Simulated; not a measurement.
The structure in question:

```
Zn O
1.0
     3.24940    0.01625    0.01625
    -1.61063    2.80594    0.00595
     0.02602    0.02602    5.20380
Zn O
2 2
Cartesian
  0.0094 1.8760 0.0094
  1.6424 0.9592 2.6147
  0.0193 1.8860 1.9978
  1.6523 0.9691 4.6031
```

**Say what kind of structure these coordinates give.**

It has the composition ZnO. The cell has no symmetry but its translations (space group P1). It is a distorted form of a primitive hexagonal structure, space group P6_3mc (No. 186) within 0.25 Å: wurtzite. Cell content 2 Zn, 2 O; Z = 2. Zn is coordinated by four O in a tetrahedral arrangement at 1.96 to 1.99 Å. O bonds to four Zn in a tetrahedral arrangement at 1.96 to 1.99 Å. The bonds build a three-dimensional framework.

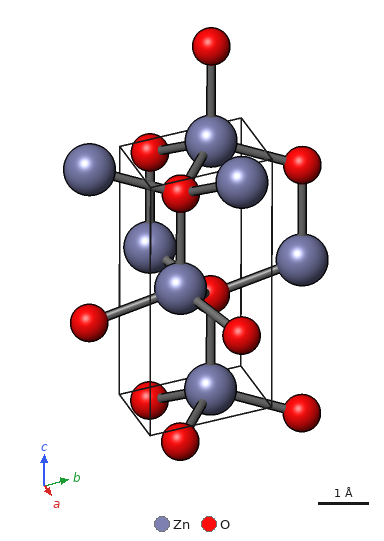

View slightly off an axis, drawn as a ball-and-stick model. Thin lines show the unit cell, with boundary atoms drawn in all their periodic places. Every bond is drawn to its end, so some atoms lie outside the box. Colours: zinc blue, oxygen red.

It goes back to a measured structure from the Crystallography Open Database. The cell was then strained or its atoms displaced on purpose. It was run through an electronic-structure code as a DFT input.

At this level of theory the cell isn't at rest (compressed, at 5 GPa), so its distances can differ from those at equilibrium, the more so the softer the solid.

Timing: the run behind this (4 atoms in its input) took 24 s of wall time on one thread of Intel Xeon Platinum 8488C (Sapphire Rapids), with a peak memory of 0.69 GiB. The command was `dft run input.yaml --threads 1 --pin off --max-ram 4096MiB --backend cpu --events-out ev --progress --plain --runs-dir out`. The host was shared with other jobs. The program was a development build.
